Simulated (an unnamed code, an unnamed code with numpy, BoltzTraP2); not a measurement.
## Mg2NCl: Seebeck coefficient, 600 K against p-type doping, fitted and tested on a withheld row

System: Mg2NCl, 2 Mg, 1 N and 1 Cl in the cell, space group R-3m. Cell as run: a = 6.228, b = 6.228, c = 6.228 Å, angles 30.6, 30.6, 30.6°, 4 atoms. From the study “Carriers in Mg2NCl”.

Method: DFT PBEsol, scalar-relativistic, plane waves, PAW (unnamed code). Settings shared by all rows: cutoff 420 eV. Semilocal functionals usually give gaps that are too small, and light masses that are too light along with them.

Boltzmann transport in rigid bands with a constant relaxation time, without phonon drag. Mean of the diagonal.

The table, with one value held back:

```csv
p-type doping (cm⁻³),"Seebeck coefficient, 600 K (μV/K)"
1.000e17,930.8
1.000e18,732.4
3.000e18,637.7
1.000e19,?
3.000e19,439.4
1.000e20,336.1
3.000e20,242.7
1.000e21,145.6
```

What Seebeck coefficient, 600 K should the row at p-type doping = 1.000e19 cm⁻³ hold? Fit a suitable law to the other rows.

**Law.** For a non-degenerate semiconductor the Seebeck coefficient moves by (k/e) ln 10 = 198 μV/K for each decade of carriers, a straight line in log10 n. Only rows with |S| over 200 μV/K (a picked bound, near the onset of degeneracy) and past any maximum of |S| are used. In symbols, S = c0 + c1 log10 n, with Seebeck coefficient, 600 K in μV/K.

**Fit.** Least squares on 6 rows: the means are 18.9052 for log10 n and 553.183 for the value; the sums about the means are Sxx = 8.62863 and Sxy = -1708.59. So c1 = Sxy/Sxx = -198.015 and c0 = 553.183 − c1 × 18.9052 = 4296.68.

```
p-type doping (cm⁻³)  log10 n  computed     fit  computed − fit
            1.000e17       17     930.8  930.43            0.37
            1.000e18       18     732.4  732.41           -0.01
            3.000e18   18.477     637.7  637.96           -0.26
            3.000e19   19.477     439.4  439.94           -0.54
            1.000e20       20     336.1  336.38           -0.28
            3.000e20   20.477     242.7  241.93            0.77
```

The slope is -198 μV/K a decade, 100 % of the non-degenerate 198.

**Prediction.** At p-type doping = 1.000e19 cm⁻³, log10 n = 19, so the law predicts 534.40 μV/K. The computed value is 534.0 μV/K, 0.40 below the prediction (0.1 % of it). The row lies between fitted rows, so this is an interpolation. The miss is about equal to the rms residual of the fit, 0.44.

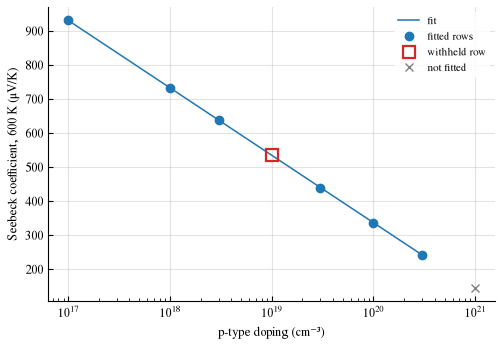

The rows, the fitted law and the withheld row.

Wall times in the study that this comes from, which may hold more runs than are used here (unnamed code, PBEsol, Mg2NCl, 4 atoms, cutoff 420 eV), all on 2 threads of Arm Neoverse V2, shared host:

| run | k-mesh | dense mesh | runs | wall time |
| --- | --- | --- | --- | --- |
| SCF | 6×6×6 | – | 1 | 0.89 s |
| cell relaxation | 9×9×9 | – | 2 | 4.2 to 14 s each |
| SCF, dense-mesh levels and bands, from a saved state | 9×9×9 | 18×18×18 | 1 | 12 s |
| SCF and states at listed k-points, from a saved state | 9×9×9 | – | 1 | 4.8 s |

[Launcher and loader lines and one remark on files are left out of these logs.]

[Logs are printed without paths, hosts, clocks, repeated set-up lines and the standing remarks that a program may print on its own settings, such as how far it seeks lower states.]

[Hosts, paths, dates, database ids (printed as entryN), source tags and the programs' standing remarks are cut or masked in the printed files.]
